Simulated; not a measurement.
# Band structure of HgI₂

A single layer of HgI₂ with a hexagonal cell, 3.5 Å from its lowest to its highest nuclei; a = 4.374 Å in the plane. The plot shows bands calculated with the PBE functional (a plane-wave cutoff of 420 eV and 7 × 7 × 1 k-points). Zero is the top of the valence band.

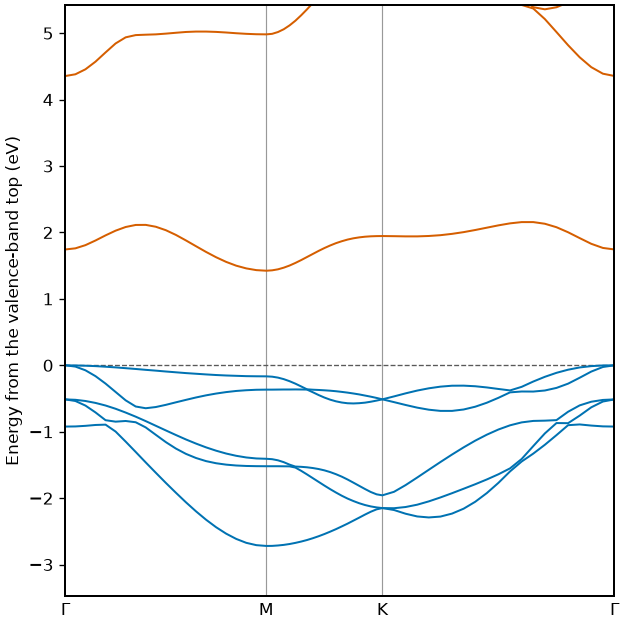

**Where on the path is the highest filled state?** At Γ.

**Where does the lowest empty state lie?** At M.

**Is the gap on this path direct, and how large is it?** Indirect, 1.42 eV; the smallest vertical gap is 1.59 eV.

PBE as a rule gives too small a gap, so the measured one is probably larger. Spin–orbit coupling is left out.

The run (SCF and bands, PBE, HgI2, 3 atoms, k-mesh 7×7×1, cutoff 420 eV) took 1.4 s on 4 threads of AMD EPYC 9R45 (Zen 5), shared host.
